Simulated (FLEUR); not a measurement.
## Collinear magnetic orders of EuZn2As2 with FLEUR

Aim: find out whether EuZn2As2 carries moments, and which collinear order costs least.

Calculated with FLEUR MaX-R8.1; PBE with U = 6 eV on Eu f; all-electron FLAPW, Dirac cores, scalar-relativistic bands.

Experimental background.

For EuZn2As2, trigonal (single crystal from Sn flux, 2 K), “Canted antiferromagnetic order in EuZn2As2 single crystals” (2022, pmc:9427830) gives, by VSM magnetization: moment (saturation moment per Eu) 7 μB [field-saturated moment, given as a rounded value matching the Eu2+ expectation].

## 1. Starting point

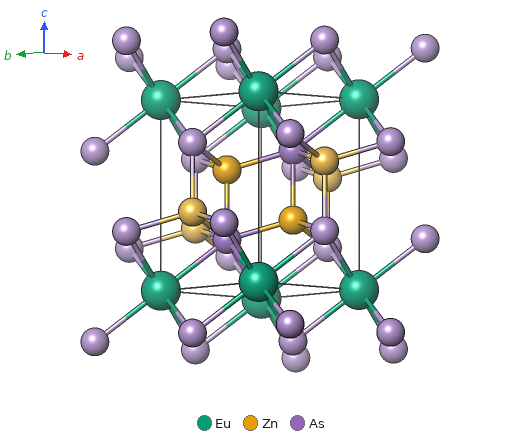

The starting structure, seen from a free direction (europium teal, zinc orange, arsenic purple). Some periodic images of atoms are drawn too.

As a file:

```cif
data_structure
_symmetry_space_group_name_H-M 'P-3m1'
_symmetry_Int_Tables_number 164
_cell_length_a 4.2070
_cell_length_b 4.2070
_cell_length_c 7.0876
_cell_angle_alpha 90.000
_cell_angle_beta 90.000
_cell_angle_gamma 120.000
_cell_volume 108.64
loop_
_atom_site_label
_atom_site_type_symbol
_atom_site_symmetry_multiplicity
_atom_site_Wyckoff_symbol
_atom_site_fract_x
_atom_site_fract_y
_atom_site_fract_z
_atom_site_occupancy
Eu1 Eu 1 a 0.00000 0.00000 0.00000 1
Zn1 Zn 2 d 0.66667 0.33333 0.36751 1
As1 As 2 d 0.66667 0.33333 0.73305 1
```

The cell comes from a database of computed structures and need not be the stable phase.

## 2. Run 1 (ferro +)

The parallel start comes first: it shows whether parallel moments hold. A Hubbard U acts on the open shell, since semilocal functionals spread its electrons too much.

The file n_mmp_mat seeds the f occupations with whole cubic orbitals by Hund's first rule, so that the U acts from the first pass. inpgen writes inp.xml from crystal.txt; cutoffs, mixing, functional, smearing and local orbitals are then set in the file. The k list default-1 (kpts.xml, not shown) is a Γ-centred 10×10×6 mesh; where the ranks do not divide the number of points, some are split in two of half the weight.

Input file inp.xml:

```
<?xml version="1.0" encoding="UTF-8" standalone="no"?>
<fleurInput fleurInputVersion="0.39">
   <comment>
      EuZn2As2
   </comment>
   <calculationSetup>
      <cutoffs Kmax="3.6" Gmax="10.8" GmaxXC="10.8" numbands="0"/>
      <scfLoop itmax="120" minDistance="0.0001" maxIterBroyd="15" imix="Anderson" alpha="0.05" precondParam="0.0" spinf="2.0" sdNocoIR="T"/>
      <coreElectrons ctail="T" frcor="F" kcrel="0" coretail_lmax="0"/>
      <xcFunctional name="pbe" relativisticCorrections="F"/>
      <magnetism jspins="2"/>
      <soc l_soc="F" theta="0.0" phi="0.0" spav="F"/>
      <expertModes spex="0" secvar="F"/>
      <geometryOptimization l_f="F" forcealpha="1.0" forcemix="BFGS" epsdisp="0.00001" epsforce="0.00001"/>
      <ldaU l_linMix="F" mixParam="0.05" spinf="1.0"/>
   </calculationSetup>
   <cell>
      <bzIntegration valenceElectrons="71.0" mode="hist" fermiSmearingEnergy="0.0055124">
         <kPointListSelection listName="default-1"/>
         <xi:include xmlns:xi="http://www.w3.org/2001/XInclude" href="kpts.xml"> </xi:include>
      </bzIntegration>
      <xi:include xmlns:xi="http://www.w3.org/2001/XInclude" href="sym.xml"> </xi:include>
      <bulkLattice scale="1.0">
         <bravaisMatrix>
            <row-1>    7.9500911685590090    -0.0000000000377945     0.0000000000000000</row-1>
            <row-2>   -3.9750455842606076     6.8849809143768255     0.0000000000000000</row-2>
            <row-3>    0.0000000000000000     0.0000000000000000    13.3936180668266296</row-3>
         </bravaisMatrix>
      </bulkLattice>
   </cell>
   <atomSpecies>
      <species name="Europium (7.001" element="Eu" atomicNumber="63">
         <mtSphere radius="2.8" gridPoints="925" logIncrement="0.014"/>
         <atomicCutoffs lmax="10" lnonsphr="8"/>
         <electronConfig flipSpins="F">
            <coreConfig>(1s1/2) (2s1/2) (2p1/2) (2p3/2) (3s1/2) (3p1/2) (3p3/2) (4s1/2) (3d3/2) (3d5/2) (4p1/2) (4p3/2) (4d3/2) (4d5/2)</coreConfig>
            <valenceConfig>(5s1/2) (5p1/2) (5p3/2) (6s1/2) (4f5/2) (4f7/2)</valenceConfig>
            <stateOccupation state="(4f5/2)" spinUp="3.0" spinDown="0.0"/>
            <stateOccupation state="(4f7/2)" spinUp="4.0" spinDown="0.0"/>
         </electronConfig>
         <energyParameters s="6" p="6" d="5" f="4"/>
         <ldaU l="3" U="6.0" J="0.0" l_amf="F"/>
         <lo type="SCLO" l="0" n="5" eDeriv="0"/>
         <lo type="SCLO" l="1" n="5" eDeriv="0"/>
      </species>
      <species name="Zinc (Zn)" element="Zn" atomicNumber="30">
         <mtSphere radius="2.33" gridPoints="771" logIncrement="0.016"/>
         <atomicCutoffs lmax="8" lnonsphr="6"/>
         <electronConfig flipSpins="F">
            <coreConfig>(1s1/2) (2s1/2) (2p1/2) (2p3/2) (3s1/2) (3p1/2) (3p3/2)</coreConfig>
            <valenceConfig>(4s1/2) (3d3/2) (3d5/2)</valenceConfig>
         </electronConfig>
         <energyParameters s="4" p="4" d="3" f="4"/>
      </species>
      <species name="Arsenic (As)" element="As" atomicNumber="33">
         <mtSphere radius="2.33" gridPoints="771" logIncrement="0.016"/>
         <atomicCutoffs lmax="8" lnonsphr="6"/>
         <electronConfig flipSpins="F">
            <coreConfig>(1s1/2) (2s1/2) (2p1/2) (2p3/2) (3s1/2) (3p1/2) (3p3/2)</coreConfig>
            <valenceConfig>(4s1/2) (3d3/2) (3d5/2) (4p1/2) (4p3/2)</valenceConfig>
            <stateOccupation state="(4p1/2)" spinUp="0.500000" spinDown="0.500000"/>
            <stateOccupation state="(4p3/2)" spinUp="1.000000" spinDown="1.000000"/>
         </electronConfig>
         <energyParameters s="4" p="4" d="3" f="4"/>
      </species>
   </atomSpecies>
   <atomGroups>
      <atomGroup species="Europium (7.001">
         <relPos label="                   1">.0000000000 .0000000000 .0000000000</relPos>
         <force calculate="T" relaxXYZ="TTT"/>
      </atomGroup>
      <atomGroup species="Zinc (Zn)">
         <relPos label="                   2">-1.000/3.000 1.000/3.000 .3675067300</relPos>
         <relPos label="                   3">1.000/3.000 -1.000/3.000 -.3675067300</relPos>
         <force calculate="T" relaxXYZ="TTT"/>
      </atomGroup>
      <atomGroup species="Arsenic (As)">
         <relPos label="                   4">-1.000/3.000 1.000/3.000 -.2669468700</relPos>
         <relPos label="                   5">1.000/3.000 -1.000/3.000 .2669468700</relPos>
         <force calculate="T" relaxXYZ="TTT"/>
      </atomGroup>
   </atomGroups>
   <output dos="F" band="F" slice="F">
      <bandDOS minEnergy="-.5*Htr" maxEnergy="0.5*Htr" sigma="0.015" storeEVData="T"/>
      <plotting iplot="0" polar="F">
         <plot TwoD="T" vec1="  1.0  0.0  0.0" vec2="  0.0  1.0  0.0" vec3="  0.0  0.0  1.0" zero="  0.0  0.0  0.0" file="plot"/>
      </plotting>
      <moessbauerParams electricFieldGradient="F" isomerShift="F" coreHyperfine="F" valenceHyperfine="F"/>
   </output>
</fleurInput>
```

Input file crystal.txt:

```
EuZn2As2
&input film=F cartesian=F /
4.20700707106  -0.00000000002  0.00000000000
-2.10350353552  3.64337499744  0.00000000000
0.00000000000  0.00000000000  7.08759745260
1.8897261246
1.0 1.0 1.0

5
63 0.00000000000  0.00000000000  0.00000000000 : 7.001
30 0.66666666667  0.33333333333  0.36750673000
30 0.33333333333  0.66666666667  0.63249327000
33 0.66666666667  0.33333333333  0.73305313000
33 0.33333333333  0.66666666667  0.26694687000

&kpt div1=10 div2=10 div3=6 gamma=T /
```

Launch:

```sh
$ OMP_NUM_THREADS=1 inpgen -f crystal.txt > inpgen.log  # inp.xml is then edited as shown
$ OMP_NUM_THREADS=1 mpirun -n 4 fleur_MPI > fleur.log
```

Output:

```text
Welcome to FLEUR        (www.flapw.de)
      MaX-Release 8.1          (www.max-centre.eu)

 ========== k-point set info ==========
 Selected k-point list: default-1
 k-point list type: mesh
 10 x 10 x 6
 Number of k points: 72

 ------------Calculation Setup---------------------------
 Number of MPI-tasks      :            4
 Number of PE/node        :            4
 Number of OMP-threads    :            1
 k-points in parallel     :            4
 pe's per k-point         :            1
 No of k-point loops      :           18
 Eigenvalue solver        :       lapack
 Number of basis functions:          622
 Approximate size of matrices (H+S) per k-point:         0.006 GB
 --------------------------------------------------------
 Iteration:     1   Distance:       7.50384601 me/bohr^3
 Iteration:     2   Distance:       6.39311790 me/bohr^3
 Iteration:     3   Distance:       3.81680834 me/bohr^3
 Iteration:     4   Distance:       2.06638707 me/bohr^3
 Iteration:     5   Distance:       1.31980196 me/bohr^3
 Iteration:     6   Distance:       0.74064694 me/bohr^3
 Iteration:     7   Distance:       0.39482130 me/bohr^3
 Iteration:     8   Distance:       0.21380171 me/bohr^3
 Iteration:     9   Distance:       0.06837819 me/bohr^3
 Iteration:    10   Distance:       0.05659757 me/bohr^3
 Iteration:    11   Distance:       0.01030538 me/bohr^3
 Iteration:    12   Distance:       0.00593368 me/bohr^3
 Iteration:    13   Distance:       0.00314127 me/bohr^3
 Iteration:    14   Distance:       0.00157826 me/bohr^3
 Iteration:    15   Distance:       0.00132684 me/bohr^3
 Iteration:    16   Distance:       0.00106587 me/bohr^3
 Iteration:    17   Distance:       0.00043003 me/bohr^3
 Iteration:    18   Distance:       0.00016059 me/bohr^3
 Iteration:    19   Distance:       0.00009753 me/bohr^3

 ********************************************************************
 Run finished successfully
 Stop message:
   all done
 ********************************************************************

--- out.xml (last complete iteration) ---
<iteration numberForCurrentRun="   19" overallNumber="   19">
         [... left out ...]
         <bandgap value="0.2745085724" units="eV"/>
         <sumValenceSingleParticleEnergies value="-23.3721413190" units="Htr"/>
         <FermiEnergy value="0.2640391287" units="Htr"/>
         <valenceDensity>
            <mtCharges spin="1">
               <mtCharge atomType="1" total="11.0815331" s="1.0451863" p="2.9344805" d="0.2137258" f="6.8859591"/>
               <mtCharge atomType="2" total="5.3882015" s="0.2736179" p="0.2214980" d="4.8859935" f="0.0057799"/>
               <mtCharge atomType="3" total="6.6899082" s="0.6820144" p="1.0039718" d="4.9989028" f="0.0037921"/>
            </mtCharges>
            <mtCharges spin="2">
               <mtCharge atomType="1" total="4.1256740" s="1.0363415" p="2.9040074" d="0.1649528" f="0.0181554"/>
               <mtCharge atomType="2" total="5.3960798" s="0.2761910" p="0.2256878" d="4.8869746" f="0.0058874"/>
               <mtCharge atomType="3" total="6.7178505" s="0.6860242" p="1.0289814" d="4.9982168" f="0.0034889"/>
            </mtCharges>
            <spinDependentCharge spin="1" total="38.9987784" interstitial="3.7610260" mtSpheres="35.2377525"/>
            <spinDependentCharge spin="2" total="32.0012216" interstitial="3.6476870" mtSpheres="28.3535346"/>
            <totalCharge value="71.0000000000"/>
         </valenceDensity>
         [... left out ...]
         <allElectronCharges>
            <spinDependentCharge spin="1" total="97.9987784" interstitial="3.7633818" mtSpheres="94.2353966"/>
            <spinDependentCharge spin="2" total="91.0012216" interstitial="3.6500467" mtSpheres="87.3511749"/>
            <totalCharge value="188.9999999520"/>
         </allElectronCharges>
         <magneticMomentsInMTSpheres units="muBohr">
            <globalMagMoment atomType="1" vec="0.00000   0.00000   6.95586"/>
            <localMagMoment atomType="1" vec="0.00000   0.00000   6.95586"/>
            <globalMagMoment atomType="2" vec="0.00000   0.00000  -0.00788"/>
            <localMagMoment atomType="2" vec="0.00000   0.00000  -0.00788"/>
            <globalMagMoment atomType="3" vec="0.00000   0.00000  -0.02794"/>
            <localMagMoment atomType="3" vec="0.00000   0.00000  -0.02794"/>
         </magneticMomentsInMTSpheres>
         <moessbauerParams unitsHFF="kG" unitsIS="e/bohr^3" unitsEFG="Htr/bohr^2">
         </moessbauerParams>
         <totalEnergy value="   -18967.0151620890" units="Htr">
            <sumOfEigenvalues value="   -11337.2535131468">
               <coreElectrons value="-11313.8813718278"/>
               <valenceElectrons value="-23.3721413190"/>
            </sumOfEigenvalues>
            <densityCoulombPotentialIntegral value="-30697.4220759259"/>
            <densityEffectivePotentialIntegral value="-31420.7053256269"/>
            <chargeDenXCDenIntegral value="-554.9229049961"/>
            <FockExchangeEnergyValence value="0.0000000000"/>
            <FockExchangeEnergyCore value="0.0000000000"/>
            <atomTypeDependentContributions atomType="1">
               <electronNucleiInteractionDifferentMTs value="13305.0177299609"/>
               <MadelungTerm value="-26.5657009273"/>
            </atomTypeDependentContributions>
            <atomTypeDependentContributions atomType="2">
               <electronNucleiInteractionDifferentMTs value="4321.3104541296"/>
               <MadelungTerm value="-22.2689474254"/>
            </atomTypeDependentContributions>
            <atomTypeDependentContributions atomType="3">
               <electronNucleiInteractionDifferentMTs value="5443.2798584880"/>
               <MadelungTerm value="-29.1371449188"/>
            </atomTypeDependentContributions>
            <dftUCorrection value="-0.7468042400"/>
            <tkbTimesEntropy value="0.0003604509"/>
            <freeEnergy value="-18967.0155225399"/>
            <extrapolationTo0K value="-18967.0153423145"/>
         </totalEnergy>
         <ldaUDensityMatrix>
            <densityMatrixFor spin="1" atomType="1" uIndex="1" l="3" U="6.00000000" J="0.00000000">
               (+0.98322,+0.00000) (+0.00000,+0.00000) (+0.00000,+0.00000) (+0.00000,+0.00059) (+0.00000,+0.00000) (+0.00000,+0.00000) (-0.00111,+0.00000)
               (+0.00000,+0.00000) (+0.98462,+0.00000) (+0.00000,+0.00000) (+0.00000,+0.00000) (+0.00000,-0.00148) (+0.00000,+0.00000) (+0.00000,+0.00000)
               (+0.00000,+0.00000) (+0.00000,+0.00000) (+0.98274,+0.00000) (+0.00000,+0.00000) (+0.00000,+0.00000) (+0.00000,+0.00148) (+0.00000,+0.00000)
               (+0.00000,-0.00059) (+0.00000,+0.00000) (+0.00000,+0.00000) (+0.98480,+0.00000) (+0.00000,+0.00000) (+0.00000,+0.00000) (+0.00000,-0.00059)
               (+0.00000,+0.00000) (+0.00000,+0.00148) (+0.00000,+0.00000) (+0.00000,+0.00000) (+0.98274,+0.00000) (+0.00000,+0.00000) (+0.00000,+0.00000)
               (+0.00000,+0.00000) (+0.00000,+0.00000) (+0.00000,-0.00148) (+0.00000,+0.00000) (+0.00000,+0.00000) (+0.98462,+0.00000) (+0.00000,+0.00000)
               (-0.00111,+0.00000) (+0.00000,+0.00000) (+0.00000,+0.00000) (+0.00000,+0.00059) (+0.00000,+0.00000) (+0.00000,+0.00000) (+0.98322,+0.00000)
            </densityMatrixFor>
            <densityMatrixFor spin="2" atomType="1" uIndex="1" l="3" U="6.00000000" J="0.00000000">
               (+0.00169,+0.00000) (+0.00000,+0.00000) (+0.00000,+0.00000) (+0.00000,+0.00128) (+0.00000,+0.00000) (+0.00000,+0.00000) (+0.00050,+0.00000)
               (+0.00000,+0.00000) (+0.00432,+0.00000) (+0.00000,+0.00000) (+0.00000,+0.00000) (+0.00000,+0.00082) (+0.00000,+0.00000) (+0.00000,+0.00000)
               (+0.00000,+0.00000) (+0.00000,+0.00000) (+0.00209,+0.00000) (+0.00000,+0.00000) (+0.00000,+0.00000) (+0.00000,-0.00082) (+0.00000,+0.00000)
               (+0.00000,-0.00128) (+0.00000,+0.00000) (+0.00000,+0.00000) (+0.00196,+0.00000) (+0.00000,+0.00000) (+0.00000,+0.00000) (+0.00000,-0.00128)
               (+0.00000,+0.00000) (+0.00000,-0.00082) (+0.00000,+0.00000) (+0.00000,+0.00000) (+0.00209,+0.00000) (+0.00000,+0.00000) (+0.00000,+0.00000)
               (+0.00000,+0.00000) (+0.00000,+0.00000) (+0.00000,+0.00082) (+0.00000,+0.00000) (+0.00000,+0.00000) (+0.00432,+0.00000) (+0.00000,+0.00000)
               (+0.00050,+0.00000) (+0.00000,+0.00000) (+0.00000,+0.00000) (+0.00000,+0.00128) (+0.00000,+0.00000) (+0.00000,+0.00000) (+0.00169,+0.00000)
            </densityMatrixFor>
         </ldaUDensityMatrix>
         <ldaUDensityMatrixConvergence>
            <distance spin="1" distance="0.000000"/>
            <distance spin="2" distance="0.000000"/>
         </ldaUDensityMatrixConvergence>
         <densityConvergence units="me/bohr^3">
            <chargeDensity spin="1" distance="0.0000564097"/>
            <chargeDensity spin="2" distance="0.0000623761"/>
            <overallChargeDensity distance="0.0000680663"/>
            <spinDensity distance="0.0000975327"/>
         </densityConvergence>
      </iteration>
```

The job ended after 2.1 min (4 MPI ranks of Arm Neoverse V1, shared host; peak memory 0.37 GiB; 8.3 min of CPU time).

Spin moment in the muffin-tin sphere by atom:

| atom | spin moment in the muffin-tin sphere (μB) |
| --- | --- |
| Eu1 | 6.96 |
| Zn2 | -0.01 |
| Zn3 | -0.01 |
| As4 | -0.03 |
| As5 | -0.03 |

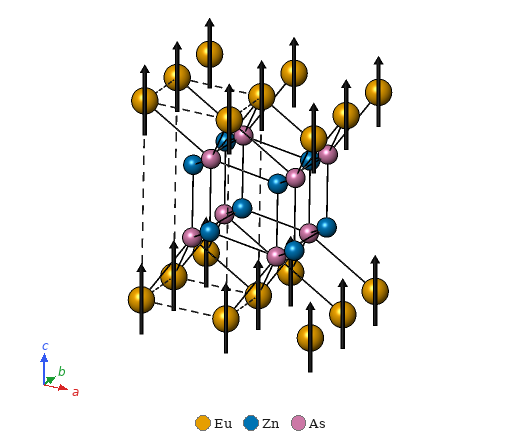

Spin moment in the muffin-tin sphere as arrows, the longest 6.96 μB. Up and down stand for the sign. Arrows give size and sign along the axis of quantisation, drawn up and down the page. Bonds to atoms that aren't drawn are left out. 2×2×1 cells are drawn. Some periodic images of atoms are drawn too.

Numbers from this step:

```
free energy                                                       : -516118.7853 eV
program's band gap on this mesh (in a metal only a level spacing) : 0.2745 eV
magnetization                                                     : 6.998 μB
final state                                                       : ferromagnetic
```

After 19 cycles the largest moment stands at 6.96 μB.

(Continued in part 2 of 3.)

[Logs and program files are shortened in this print: banners, set-up blocks, solver, clock and traceback lines can be left out without a mark of their own.]

[Logs are printed without paths, hosts, clocks, repeated set-up lines and the standing remarks that a program may print on its own settings, such as how far it seeks lower states.]

[Hosts, paths, dates, database ids (printed as entryN), source tags and the programs' standing remarks are cut or masked in the printed files.]

[Where a cell is said to come from a database of computed structures, the database is the Materials Project.]
